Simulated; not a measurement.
**The (111) face of bcc Na (12-atom slab): surface electronic structure**

Aim: the bands that angle-resolved photoemission would see on the (111) face of bcc Na (12-atom slab), and the vacuum level.

Main program and level: unnamed code; DFT, PBEsol, plane-wave PAW, default files, scalar-relativistic.

### Step 1. The starting structure

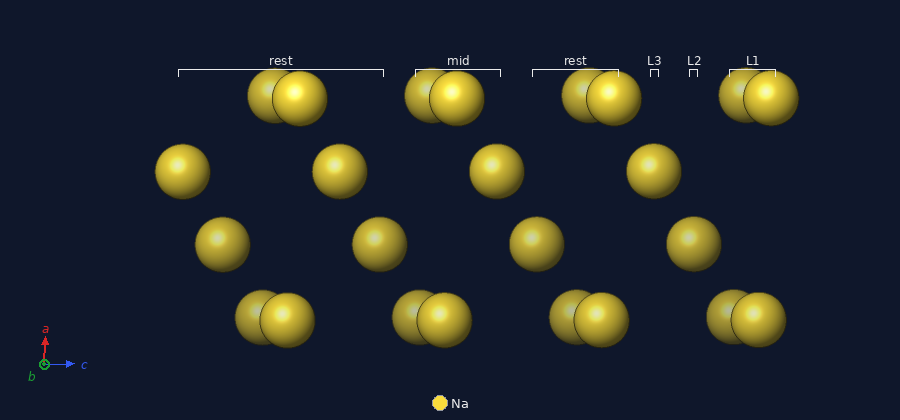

The starting structure, seen from the side, with the c axis across the page (sodium yellow). Some periodic images of atoms are drawn too.

The cell holds 12 atoms: 12 Na. Cell: a = 6.056 Å, b = 6.056 Å, c = 26.597 Å, α = 90.0°, β = 90.0°, γ = 60.0°. It derives from Na. How the cell was made: stoichiometric; both faces alike. Regions: L1, 1 atom (1 Na); L2, 1 atom (1 Na); L3, 1 atom (1 Na); mid, 2 atoms (2 Na); rest, 7 atoms (7 Na). Vacuum lies along c.

### Step 2. Relaxing the atoms

The cut or typed positions aren't at rest, and spectra shift with geometry, so the relaxation comes first. 4 atoms are held to stand for the bulk.

The input, input.yaml:

```yaml
crystal:
  lattice:
    - [6.0556624741, 0.0, 0.0]
    - [3.027831237, 5.2443575393, 0.0]
    - [0.0, 0.0, 26.5971761897]
  atoms:
    - { symbol: Na, position: [0.0, 0.0, 0.755613154] }
    - { symbol: Na, position: [0.333333333, 0.333333333, 0.709138035] }
    - { symbol: Na, position: [0.666666667, 0.666666667, 0.662662916] }
    - { symbol: Na, position: [0.0, 0.0, 0.616187797] }
    - { symbol: Na, position: [0.333333333, 0.333333333, 0.569712678] }
    - { symbol: Na, position: [0.666666667, 0.666666667, 0.523237559] }
    - { symbol: Na, position: [0.0, 0.0, 0.476762441] }
    - { symbol: Na, position: [0.333333333, 0.333333333, 0.430287322] }
    - { symbol: Na, position: [0.666666667, 0.666666667, 0.383812203] }
    - { symbol: Na, position: [0.0, 0.0, 0.337337084] }
    - { symbol: Na, position: [0.333333333, 0.333333333, 0.290861965] }
    - { symbol: Na, position: [0.666666667, 0.666666667, 0.244386846] }
kpoints:
  mp_grid: { grid: [6, 6, 1] }
scf:
  occupations: { method: fermi_dirac, width: 0.05 }
  n_extra_bands: 11
hamiltonian:
  xc: pbesol
  pseudopotentials: { kind: paw }
output:
  forces: true
  write_potential: true
  volumetric_format: []
relax:
  f_tol: 0.03
  max_steps: 45
  constraints: [{ sites: [4, 5, 6, 7] }]
```

Command:

```
> dft run input.yaml --threads 4 --pin off --max-ram 12288MiB --backend cpu --events-out ev --progress --plain --runs-dir out
```

Numbers of over 12 decimals in the logs are rounded to 6 here.

Log:

```text
scf.n_extra_bands = 11 over 54 filled bands (N_el = 108.0): the run solves 65 bands
Engine: dft, aarch64-unknown-linux-gnu
Pseudopotentials: kind: paw
Pseudopotential: Na, paw, valence charge 9, recommended cutoff 420 eV (normal), Na.paw
Functional definition: PBEsol
  exchange = pbesol_x
  correlation = pbesol_c
Crystal: 12 atoms, lattice volume = 844.675 Å³
Basis set: ecut = 420 eV, 16475 PW (Γ), exchange–correlation on 90×90×360 points (8 copies of the dense FFT grid, shifted against one another)
Bands: 65, of which v1, the nominal top of the filled ones, is band 54 counted from 1 (53 counted from 0)
Symmetry: 12 space group operations
Space group: P-3m1 (ITA 164), of the structure as read, at distance tolerance 9.5e-5 Å
k-points: 7 of 36
Non-local potential: Na, projectors of the file, l = 0: 3, l = 1: 2, l = 2: 1
PAW form: soft (Blöchl's): semilocal exchange-correlation on the pseudo side does not see the compensation charge
PAW frozen core: Na, regenerated for the run's functional, and the local potential with it (the file was generated under x = pbe(κ = 0.804, μ = 0.219515), c = pbe(β = 0.066725))
PAW one-centre angular grid: Na, 110 points (default); XC on 64 Gauss nodes
Initial density: superposition of atomic densities (neutral atoms: chi_scale 0, normalization atom), corrected by the library's trained network
Initial wavefunctions: pseudopotential atomic-orbital guess
Functional: x = pbesol(κ = 0.804, μ = 0.123457), c = pbesol(β = 0.046)
SCF iter   1: F=—  HF=-17709.303480 eV  |F-HF|=—  |Δ(HF+E_count)|=         —  Δρ=1.84e-3  dr2=3.75e-1  ethr=1.77e-3  ⟨swp⟩=10.1  Hψ=2109  notcnv=0
preconditioner: auto → LDOS  [insulator: Δε(μ)=0.147 eV  Ē_g=2.591 eV  σ=0.050 eV  W_gap=0.62  n_scr=94 (ndim 8)  ℏωp=4.4 eV  f_vac=0.398  D(μ)=6.28/eV (n_scr^D=8)  ε∞_Penn≈3.9  β→1.0]
SCF iter   2: F=—  HF=-17709.261557 eV  |F-HF|=—  |Δ(HF+E_count)|=   4.19e-2  Δρ=1.09e-3  dr2=1.08e-2  ethr=3.47e-4  ⟨swp⟩=3.1  Hψ=624  notcnv=0  defer=14
SCF iter   3: F=—  HF=-17709.260611 eV  |F-HF|=—  |Δ(HF+E_count)|=   9.46e-4  Δρ=7.87e-4  dr2=2.78e-3  ethr=1.00e-5  ⟨swp⟩=2.0  Hψ=871  notcnv=0  defer=14
SCF iter   4: F=—  HF=-17709.258736 eV  |F-HF|=—  |Δ(HF+E_count)|=   1.87e-3  Δρ=4.90e-5  dr2=1.07e-4  ethr=2.57e-6  ⟨swp⟩=2.0  Hψ=811  notcnv=0  defer=14
iter 5 did not close the SCF: its close was put off for the readings that it lacked (scf_convergence_deferred on its scf_iter line)
SCF iter   5: F=-17709.258735 eV  HF=-17709.258735 eV  |F-HF|=2.42e-7  |Δ(HF+E_count)|=   8.29e-7  Δρ=1.32e-5  dr2=7.44e-6  ethr=9.89e-8  ⟨swp⟩=2.0  Hψ=469  notcnv=0  defer=14
SCF iter   6: F=-17709.258737 eV  HF=-17709.258737 eV  |F-HF|=5.65e-9  |Δ(HF+E_count)|=   1.53e-6  Δρ=3.05e-6  dr2=2.41e-7  ethr=6.89e-9  ⟨swp⟩=9.9  Hψ=3189  notcnv=0
SCF 1 converged in 6 iterations: F = -17709.258737 eV  dr2 = 2.41e-7
  greatest PAW one-centre occupation: 0.999 electrons in one spin orbital (limit 2), on the Na atom at site 11 (counted from 0), in its partial waves of l = 0
relax step   1: F+E_penalty+E_count = -17709.25873674 eV  Δ(F+E_penalty+E_count) = +0.000e0 eV  max|allowed force component| = 1.061e-1 eV/Å  Δτ_max = 0.0000 Å  (6 SCF iters, dr2 threshold 2.25e-5 eV, accepted)
Initial density: handed on by an earlier stage of this run
Initial wavefunctions: those handed on with the density
iter 1 solved again at ethr=6.75e-6 eV; its pass at ethr=3.10e-3 eV (dr2=7.29e-3 eV) is discarded
SCF iter   1: F=—  HF=-17709.274846 eV  |F-HF|=—  |Δ(HF+E_count)|=         —  Δρ=2.20e-4  dr2=4.85e-3  ethr=6.75e-6  ⟨swp⟩=2.3  Hψ=1332  notcnv=0  defer=14
preconditioner: auto → LDOS  [metal: Δε(μ)=0.096 eV  Ē_g=2.608 eV  σ=0.050 eV  W_gap=0.45  n_scr=94 (ndim 8)  ℏωp=4.4 eV  f_vac=0.401  D(μ)=6.85/eV (n_scr^D=16)  β→1.0]
SCF iter   2: F=—  HF=-17709.274620 eV  |F-HF|=—  |Δ(HF+E_count)|=   2.26e-4  Δρ=5.13e-5  dr2=1.81e-4  ethr=4.49e-6  ⟨swp⟩=1.3  Hψ=443  notcnv=0  defer=14
SCF iter   3: F=—  HF=-17709.274639 eV  |F-HF|=—  |Δ(HF+E_count)|=   1.94e-5  Δρ=2.18e-5  dr2=4.75e-6  ethr=1.68e-7  ⟨swp⟩=2.0  Hψ=473  notcnv=0  defer=14
SCF iter   4: F=—  HF=-17709.274701 eV  |F-HF|=—  |Δ(HF+E_count)|=   6.21e-5  Δρ=1.56e-5  dr2=1.45e-6  ethr=4.40e-9  ⟨swp⟩=3.3  Hψ=922  notcnv=0  defer=14
SCF iter   5: F=—  HF=-17709.274701 eV  |F-HF|=—  |Δ(HF+E_count)|=   1.85e-7  Δρ=3.47e-6  dr2=2.00e-7  ethr=1.34e-9  ⟨swp⟩=2.0  Hψ=826  notcnv=0  defer=14
SCF iter   6: F=-17709.274701 eV  HF=-17709.274701 eV  |F-HF|=1.63e-8  |Δ(HF+E_count)|=   1.94e-7  Δρ=8.39e-7  dr2=2.40e-8  ethr=9.26e-11  ⟨swp⟩=9.6  Hψ=2526  notcnv=0
SCF 2 converged in 6 iterations: F = -17709.274701 eV  dr2 = 2.40e-8
relax step   2: F+E_penalty+E_count = -17709.27470123 eV  Δ(F+E_penalty+E_count) = -1.596e-2 eV  max|allowed force component| = 9.431e-2 eV/Å  Δτ_max = 0.0600 Å  (6 SCF iters, accepted)
SCF iter   1: F=—  HF=-17709.300356 eV  |F-HF|=—  |Δ(HF+E_count)|=         —  Δρ=5.79e-4  dr2=8.16e-3  ethr=4.54e-4  ⟨swp⟩=6.6  Hψ=1092  notcnv=0  defer=7
preconditioner: auto → LDOS  [metal: Δε(μ)=0.026 eV  Ē_g=2.624 eV  σ=0.050 eV  W_gap=0.13  n_scr=94 (ndim 8)  ℏωp=4.4 eV  f_vac=0.407  D(μ)=7.62/eV (n_scr^D=28)  β→1.0]
SCF iter   2: F=—  HF=-17709.301153 eV  |F-HF|=—  |Δ(HF+E_count)|=   7.97e-4  Δρ=1.82e-4  dr2=2.09e-3  ethr=7.55e-6  ⟨swp⟩=2.0  Hψ=585  notcnv=0  defer=14
SCF iter   3: F=—  HF=-17709.301080 eV  |F-HF|=—  |Δ(HF+E_count)|=   7.26e-5  Δρ=8.36e-5  dr2=1.23e-4  ethr=1.94e-6  ⟨swp⟩=2.0  Hψ=468  notcnv=0  defer=14
SCF iter   4: F=—  HF=-17709.301086 eV  |F-HF|=—  |Δ(HF+E_count)|=   5.15e-6  Δρ=7.01e-5  dr2=1.83e-5  ethr=1.14e-7  ⟨swp⟩=2.0  Hψ=827  notcnv=0  defer=14
SCF iter   5: F=—  HF=-17709.301114 eV  |F-HF|=—  |Δ(HF+E_count)|=   2.80e-5  Δρ=5.58e-6  dr2=9.66e-7  ethr=1.69e-8  ⟨swp⟩=2.0  Hψ=818  notcnv=0  defer=14
SCF iter   6: F=-17709.301114 eV  HF=-17709.301114 eV  |F-HF|=5.28e-8  |Δ(HF+E_count)|=   7.82e-7  Δρ=1.46e-6  dr2=7.23e-8  ethr=9.26e-11  ⟨swp⟩=8.9  Hψ=3054  notcnv=0
SCF 3 converged in 6 iterations: F = -17709.301114 eV  dr2 = 7.23e-8
relax step   3: F+E_penalty+E_count = -17709.30111446 eV  Δ(F+E_penalty+E_count) = -2.641e-2 eV  max|allowed force component| = 4.376e-2 eV/Å  Δτ_max = 0.2000 Å  (6 SCF iters, accepted)
[...]
relax step   4: F+E_penalty+E_count = -17709.31679300 eV  Δ(F+E_penalty+E_count) = -1.568e-2 eV  max|allowed force component| = 2.970e-2 eV/Å  Δτ_max = 0.1949 Å  (7 SCF iters, accepted)
SCF iter   1: F=—  HF=-17709.317770 eV  |F-HF|=—  |Δ(HF+E_count)|=         —  Δρ=1.15e-4  dr2=1.31e-3  ethr=2.83e-5  ⟨swp⟩=3.6  Hψ=780  notcnv=0  defer=14
preconditioner: auto → LDOS  [insulator: Δε(μ)=0.144 eV  Ē_g=2.670 eV  σ=0.050 eV  W_gap=0.55  n_scr=94 (ndim 8)  ℏωp=4.4 eV  f_vac=0.420  D(μ)=8.02/eV (n_scr^D=40)  ε∞_Penn≈3.7  β→1.0]
SCF iter   2: F=—  HF=-17709.317673 eV  |F-HF|=—  |Δ(HF+E_count)|=   9.70e-5  Δρ=4.00e-5  dr2=3.54e-4  ethr=1.22e-6  ⟨swp⟩=1.4  Hψ=529  notcnv=0  defer=14
SCF iter   3: F=—  HF=-17709.317651 eV  |F-HF|=—  |Δ(HF+E_count)|=   2.21e-5  Δρ=1.67e-5  dr2=3.59e-6  ethr=3.28e-7  ⟨swp⟩=1.3  Hψ=443  notcnv=0  defer=14
SCF iter   4: F=—  HF=-17709.317710 eV  |F-HF|=—  |Δ(HF+E_count)|=   5.82e-5  Δρ=9.23e-6  dr2=4.64e-7  ethr=3.32e-9  ⟨swp⟩=2.3  Hψ=775  notcnv=0  defer=14
SCF iter   5: F=-17709.317709 eV  HF=-17709.317709 eV  |F-HF|=1.82e-8  |Δ(HF+E_count)|=   1.91e-7  Δρ=1.80e-6  dr2=7.84e-8  ethr=9.26e-11  ⟨swp⟩=9.9  Hψ=2757  notcnv=0
SCF 5 converged in 5 iterations: F = -17709.317709 eV  dr2 = 7.84e-8
relax step   5: F+E_penalty+E_count = -17709.31770934 eV  Δ(F+E_penalty+E_count) = -9.163e-4 eV  max|allowed force component| = 1.165e-2 eV/Å  Δτ_max = 0.0462 Å  (5 SCF iters, accepted)
NSCF: frozen V_eff on 7 k-points
the band table was solved once a step of the walk had ended and its energy, with any forces and stress, was formed, with the checks that follow a solve (2383 applications of the Hamiltonian). They found nothing against the state; the energy, forces and stress were not computed again (output.eigenvalues in the input reference)
WARN: The output density's exchange-correlation potential varies sharply where the density is thin. Do not read a vacuum level from v_tot or v_xc, or from such a field of the output density. On a cell that repeats whose density bears no net charge and no dipole along the vacuum's axis use v_es (v_loc + v_h of the components); under efield.dipole_correction with no amplitude use v_es + v_field, which holds any externa [...]
SCF converged after 5 iterations
Free energy (F): -17709.317709 eV
Harris-Foulkes:  -17709.317709 eV  (|F-HF|=1.82e-8)
Internal energy: -17709.251567 eV  (E = F + TS)
E sigma→0 (E₀):  -17709.284638 eV
Entropy (-TS):   -0.066143 eV (-5.512 meV/atom)
Fermi energy:    -0.280774 eV
--- Per-component energies (eV) ---
  E_band       = -3110.529281
  E_kinetic    = 1440.391184
  E_local      = -49342.856339  (includes V_loc(G=0)·N_el)
  E_nonlocal   = 1389.952170
  E_hartree    = 22226.201446
  E_xc         = -449.742653
  E_vxc        = -581.251956  (∫ρ·V_xc dr)
  E_paw        = -3041.556133  (= ΣΔE_a)
  E_vpaw       = -469.215251  (= ΣTr[D̂ρ^β])
  E_aug_tail   = -0.000300  (compensation charges beyond the density's cutoff)
  E_ewald      = 10067.702732
  E_core_change = 0.656325  (= ΣΔE_core)
  E_smearing   = -0.066143  (= −TS)
  E_closure    = -0.000000  (closes the sum)
  Σ components = -17709.317709   (vs F -17709.317709, Δ=0.00e0)
--- Forces (eV/Å), atoms counted from 1 ---
  atom   1  Na    -0.00000000     0.00000000    -0.00747666
  atom   2  Na     0.00000000    -0.00000000     0.00493290
  atom   3  Na     0.00000000    -0.00000000     0.00104580
  atom   4  Na     0.00000000    -0.00000000     0.01164539
  atom   5  Na    -0.00000000     0.00000000    -0.09414964
  atom   6  Na     0.00000000    -0.00000000     0.03192674
  atom   7  Na    -0.00000000     0.00000000    -0.03192674
  atom   8  Na     0.00000000    -0.00000000     0.09414964
  atom   9  Na    -0.00000000     0.00000000    -0.01164539
  atom  10  Na    -0.00000000     0.00000000    -0.00104580
  atom  11  Na    -0.00000000     0.00000000    -0.00493290
  atom  12  Na     0.00000000    -0.00000000     0.00747666
  max |Σ_I F_I| component: 1.13e-17 eV/Å
--- Band table (eV; the first three rows and the last of 7) ---
  k-point 0: bands = [... 50 lower, -2.2876, -1.3782, -0.3963, 0.5860, 1.4749, 1.7459, 1.7459, 1.7665, ... 7 higher]
  k-point 1: bands = [... 50 lower, -2.1344, -1.2276, -0.2496, 0.3966, 0.7137, 0.7572, 1.0588, 1.3880, ... 7 higher]
  k-point 2: bands = [... 50 lower, -1.6787, -0.9267, -0.7750, -0.5628, 0.1177, 0.2033, 0.6395, 0.9695, ... 7 higher]
  k-point 6: bands = [... 50 lower, -1.5249, -1.1860, -1.1506, -1.1506, -0.4701, -0.4699, -0.4699, 0.4183, ... 7 higher]
--- Relaxed structure (5 steps of the walk, 5 accepted, 0 SCFs on fresh bases) ---
  F+E_penalty+E_count = -17709.31770934 eV   max|allowed force component| = 1.165e-2 eV/Å
  atoms:
    - { symbol: Na, position: [-4.788890150685775e-18, 4.788890150685775e-18, 0.740882] }
    - { symbol: Na, position: [0.333333, 0.333333, 0.700350] }
    - { symbol: Na, position: [0.666667, 0.666667, 0.663740] }
    - { symbol: Na, position: [-1.9260942376710495e-18, 1.926094237671049e-18, 0.610263] }
    - { symbol: Na, position: [0.333333, 0.333333, 0.569712678] }
    - { symbol: Na, position: [0.666667, 0.666667, 0.523238] }
    - { symbol: Na, position: [0.0, 0.0, 0.476762441] }
    - { symbol: Na, position: [0.333333, 0.333333, 0.430287322] }
    - { symbol: Na, position: [0.666667, 0.666667, 0.389737] }
    - { symbol: Na, position: [-3.501213859880122e-19, 3.50121385988013e-19, 0.336260] }
    - { symbol: Na, position: [0.333333, 0.333333, 0.299650] }
    - { symbol: Na, position: [0.666667, 0.666667, 0.259118] }
```

The job ended after 27 s (4 threads of Arm Neoverse V1, shared host; peak memory 1.5 GiB; 1.7 min of CPU time).

Relaxation path:

| step | energy less that of the first step (eV) | largest force component (eV/Å) |
| --- | --- | --- |
| 1 | 0.0000 | 0.1061 |
| 2 | -0.0160 | 0.0943 |
| 3 | -0.0424 | 0.0438 |
| 4 | -0.0581 | 0.0297 |
| 5 | -0.0590 | 0.0116 |

The run keeps the 12 symmetry operations that it works with, so distortions that break them were not tested.

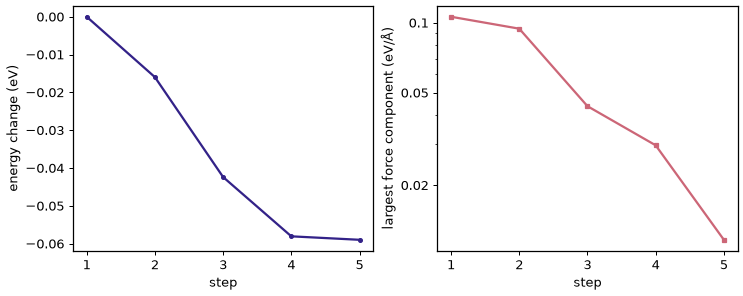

Energy and largest force along the relaxation.

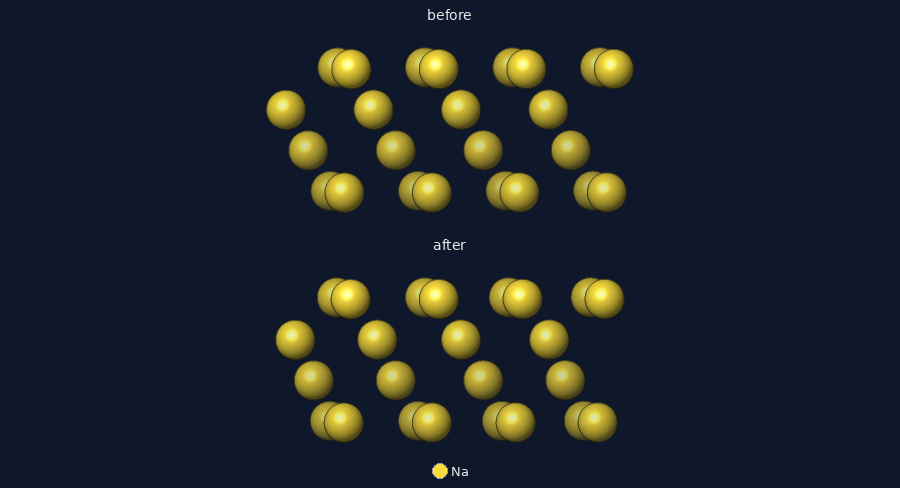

Before and after, at one scale.

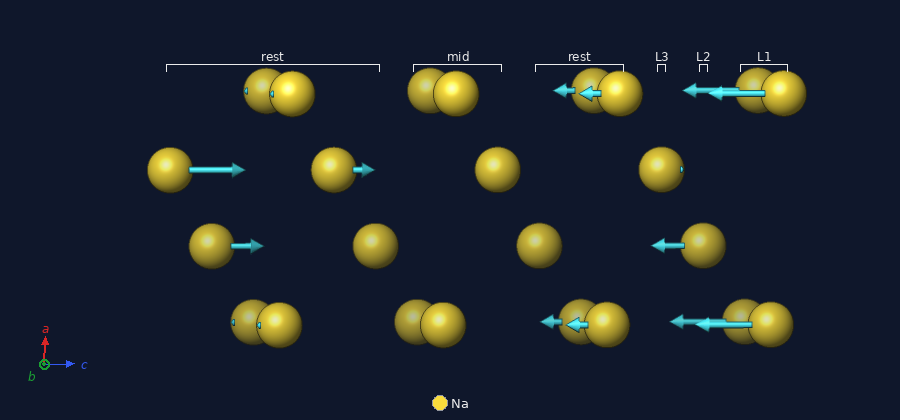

Displacements in the relaxation, exaggerated; the longest in the cell stands for 0.39 Å. Some periodic images of atoms are drawn too.

The atoms that moved most (Å):

| atom | dx | dy | dz | length |
| --- | --- | --- | --- | --- |
| Na1 | 0.000 | 0.000 | -0.392 | 0.392 |
| Na12 | 0.000 | 0.000 | 0.392 | 0.392 |
| Na11 | 0.000 | 0.000 | 0.234 | 0.234 |
| Na2 | 0.000 | 0.000 | -0.234 | 0.234 |
| Na4 | 0.000 | 0.000 | -0.158 | 0.158 |
| Na9 | 0.000 | 0.000 | 0.158 | 0.158 |
| Na10 | 0.000 | 0.000 | -0.029 | 0.029 |
| Na3 | 0.000 | 0.000 | 0.029 | 0.029 |

Numbers from this step:

- free energy: -17709.3177 eV
- energy at zero smearing: -17709.2846 eV
- smearing term TS: 0.06614 eV
- Fermi energy: -0.2808 eV
- symmetry operations: 12
- work function, upper face: 2.641 eV
- work function, lower face: 2.641 eV

The relaxation ends 4.9 meV an atom lower, with a largest force component of 0.012 eV/Å on the free atoms.

(Continued in part 2 of 3.)

[Logs are printed without paths, hosts, clocks, repeated set-up lines and the standing remarks that a program may print on its own settings, such as how far it seeks lower states.]

[Hosts, paths, dates, database ids (printed as entryN), source tags and the programs' standing remarks are cut or masked in the printed files.]

[Maps of the electrostatic potential energy from the program leave out the sawtooth potential of an applied field or a dipole correction, so their vacuum need not be flat; work functions include it.]
